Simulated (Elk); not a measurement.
Single-point calculation, with input and output: ZrHg

ZrHg (P4/mmm, 2 atoms in the cell), computed with DFT, LDA (Perdew-Wang), all-electron APW+lo, Dirac cores, scalar-relativistic bands; ground state, no spin polarisation (Elk 11.2.3 (patched build)).

The structure derives from an entry of the Crystallography Open Database.

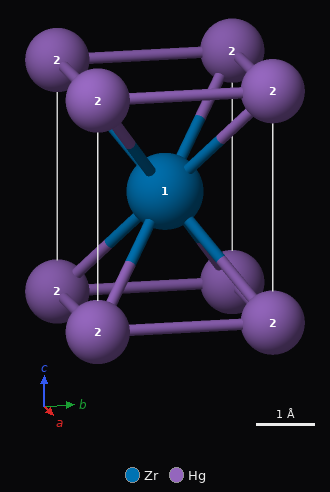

Figure 1. The input geometry (ball-and-stick view of the cell of the calculation, seen slightly off an axis; atoms are numbered from 1 in the order of the input). Near neighbours in the crystal (not all of them lie inside the picture): Zr has 8 Hg at 3.05 Å and 4 Zr at 3.15 Å; Hg has 4 Hg at 3.15 Å and 8 Zr at 3.05 Å.

### Input file (elk.in)
```
tasks
  0

xctype
  3

rgkmax
  7.5

gmaxvr
  14.0

lmaxapw
  9

lmaxo
  7

lmaxi
  2

nrmtscf
  1.5

lradstp
  4

nempty
  5

epspot
  1e-06

epsengy
  0.0001

maxscl
  150

swidth
  0.001

sppath
  './'

avec
  5.94696811420 0.00000000000 0.00000000000
  0.00000000000 5.94696811420 0.00000000000
  0.00000000000 0.00000000000 7.88015793969

atoms
  2
  'Zr.in'
  1
  0.500000000000 0.500000000000 0.500000000000   0.000 0.000 0.000
  'Hg.in'
  1
  0.000000000000 0.000000000000 0.000000000000   0.000 0.000 0.000

ngridk
  8 8 8
```

Run on 1 thread of Arm Neoverse V2, 128 GiB of memory available, shared host.

Launched with:
```bash
OMP_NUM_THREADS=1 elk
```

### Standard output
```
┌─────────────────────────────────┐
│ Elk code version 11.2.3 started │
└─────────────────────────────────┘

┌──────────────────┐
│ Current task : 0 │
└──────────────────┘

Info(findsymcrys): atomic basis shift (lattice) :
  0.5000000000      0.5000000000      0.5000000000
See GEOMETRY.OUT for new atomic positions

┌──────────────────┐
│ Elk code stopped │
└──────────────────┘
```

### INFO.OUT (set-up, first and last loops)
```
┌─────────────────────────┐
│ Elk code version 11.2.3 │
└─────────────────────────┘

All units are atomic (Hartree, Bohr, etc.)

┌─────────────────────────────────────────────────┐
│ Ground-state run starting from atomic densities │
└─────────────────────────────────────────────────┘

Lattice vectors :
   5.946968114       0.000000000       0.000000000
   0.000000000       5.946968114       0.000000000
   0.000000000       0.000000000       7.880157940

Reciprocal lattice vectors :
   1.056535900       0.000000000       0.000000000
   0.000000000       1.056535900       0.000000000
   0.000000000       0.000000000      0.7973425603

Unit cell volume      :    278.6930522
Brillouin zone volume :   0.8900480707

Muffin-tin inner radius fraction :   0.1000000000E-01

Nuclei treated as point charges

Species : 1 (Zr)
 parameters loaded from : Zr.in
 name : zirconium
 nuclear charge    :   -40.00000000
 electronic charge :    40.00000000
 atomic mass :    166291.1793
 muffin-tin radius :    2.550000000
 number of radial points in muffin-tin :    897
 inner part over the whole radius :   0.9470896904E-02
 number on inner part of muffin-tin    :    641
 approximate nuclear radius :   0.8202877663E-04
 number of mesh points to nuclear radius :    329
 atomic positions (lattice), magnetic fields (Cartesian) :
  1 :   0.00000000  0.00000000  0.00000000    0.00000000  0.00000000  0.00000000

Species : 2 (Hg)
 parameters loaded from : Hg.in
 name : mercury
 nuclear charge    :   -80.00000000
 electronic charge :    80.00000000
 atomic mass :    365653.2015
 muffin-tin radius :    2.750000000
 number of radial points in muffin-tin :   1049
 inner part over the whole radius :   0.9451939566E-02
 number on inner part of muffin-tin    :    757
 approximate nuclear radius :   0.1038385165E-03
 number of mesh points to nuclear radius :    411
 atomic positions (lattice), magnetic fields (Cartesian) :
  1 :   0.50000000  0.50000000  0.50000000    0.00000000  0.00000000  0.00000000

Total number of atoms per unit cell :    2
Total muffin-tin volume :    156.5696475
 ratio of muffin-tin to unit cell volume :   0.5617996080

Spin treatment :
 spin-unpolarised

Number of Bravais lattice symmetries :   16
Number of crystal symmetries         :   16
Crystal has inversion symmetry
Real symmetric eigensolver will be used

k-point grid :      8     8     8
k-point offset :    0.000000000       0.000000000       0.000000000
k-point set is reduced with full crystal symmetry group
Total number of k-points :       75

Muffin-tin radius times maximum |G+k| :    7.500000000
 using average radius
Maximum |G+k| for APW functions       :    2.830188679
Maximum (1/2)|G+k|²                   :    4.004983980
Maximum |G| for potential and density :    14.00000000
Constant for pseudocharge density :   10
 order of it for each species :   17  17
 order of it for pair densities of each species (exact exchange by exxq0 0: 18) :   10  12
Radial integration step length :    4

G-vector grid sizes :     27    27    36
Number of G-vectors :    12931

Maximum angular momentum used for
 APW functions            :    9
 outer part of muffin-tin :    7
 inner part of muffin-tin :    2

Total nuclear charge    :   -120.0000000
Total core charge       :    90.00000000
Total valence charge    :    30.00000000
Total excess charge     :    0.000000000
Total electronic charge :    120.0000000

Effective Wigner radius, rₛ :   0.8215211753

Number of empty states         :     10
Total number of valence states :     26
Total number of core states    :     90

Third-order local-orbitals added for an l without core states : T
Total number of local-orbitals :     30

Exchange-correlation functional :      3     0     0
 Perdew-Wang/Ceperley-Alder, Phys. Rev. B 45, 13244 (1992)
 gradient requirement :    0
 local density approximation (LDA)

Smearing type :    3
 Fermi-Dirac
Smearing width :   0.1000000000E-02
Effective electronic temperature (K) :    315.7750248

Mixing type :    3
 Broyden mixing, J. Phys. A: Math. Gen. 17, L317 (1984)

Kohn-Sham potential initialised from atomic data

┌──────────────────────────────┐
│ Self-consistent loop started │
└──────────────────────────────┘

┌─────────────────┐
│ Loop number : 1 │
└─────────────────┘

Energies :
 Fermi                       :     0.17224873300197
 sum of occupied eigenvalues :     -14240.637270320
 electron kinetic            :      26374.565066547
 core electron kinetic       :      26105.404472694
 Coulomb                     :     -49148.475219992
 Coulomb potential           :     -40001.057404500
 nuclear-nuclear             :     -2120.4186151406
 electron-nuclear            :     -54101.949610575
 Hartree                     :      7073.8930057242
 Madelung                    :     -29147.946517742
 xc potential                :     -614.14493236724
 exchange                    :     -460.74715874581
 correlation                 :     -12.074868379163
 electron entropic           :    -0.16696250737489E-03
 total energy                :     -23246.732347532

Charges :
 core                        :    90.00000000
 valence                     :    30.00000000
 interstitial                :    3.239280414
 muffin-tins (core leakage)
  species : 1 (Zr)
   atom 1                    :    38.02250942     (  0.3122531499E-05)
  species : 2 (Hg)
   atom 1                    :    78.73821016     (  0.1039627631E-03)
 total in muffin-tins        :    116.7607196
 total calculated charge     :    119.9992370
 total charge                :    120.0000000
 error                       :   0.7630033999E-03

[... loops left out ...]

┌──────────────────┐
│ Loop number : 16 │
└──────────────────┘

Energies :
 Fermi                       :     0.32381600320630
 sum of occupied eigenvalues :     -14232.388950406
 electron kinetic            :      26384.463230022
 core electron kinetic       :      26107.635508074
 Coulomb                     :     -49157.570055314
 Coulomb potential           :     -39988.741001695
 nuclear-nuclear             :     -2120.4186151406
 electron-nuclear            :     -54132.489498190
 Hartree                     :      7095.3380580159
 Madelung                    :     -29163.199554467
 xc potential                :     -628.11117873304
 exchange                    :     -461.20515916622
 correlation                 :     -12.086667748316
 electron entropic           :    -0.23841511143208E-03
 total energy                :     -23246.398890622

Charges :
 core                        :    90.00000000
 valence                     :    30.00000000
 interstitial                :    3.060727138
 muffin-tins (core leakage)
  species : 1 (Zr)
   atom 1                    :    37.80350887     (  0.2977316861E-05)
  species : 2 (Hg)
   atom 1                    :    79.13576400     (  0.9307764390E-04)
 total in muffin-tins        :    116.9392729
 total calculated charge     :    119.9993158
 total charge                :    120.0000000
 error                       :   0.6842102190E-03

┌──────────────────────────────┐
│ Self-consistent loop stopped │
└──────────────────────────────┘

Wrote STATE.OUT
```

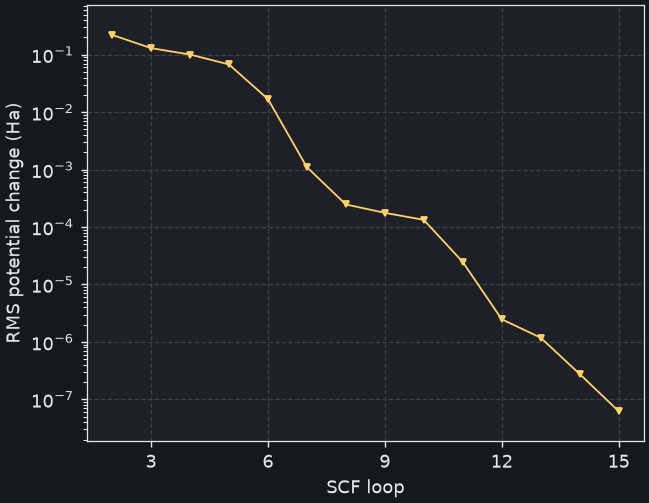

Figure 2. Convergence of the self-consistent field: RMS potential change against the SCF loop. The residual falls at every step.

### Summary

| quantity | value |
| --- | --- |
| outcome | converged |
| space group (tolerance 0.01 Å) | P4/mmm (123) |
| total energy | −23246.398891 hartree |
| Fermi energy | 0.323816 hartree |
| wall time | 19 s |
| peak memory | 0.06 GiB |

Spin–orbit coupling is left out, which matters for Hg.
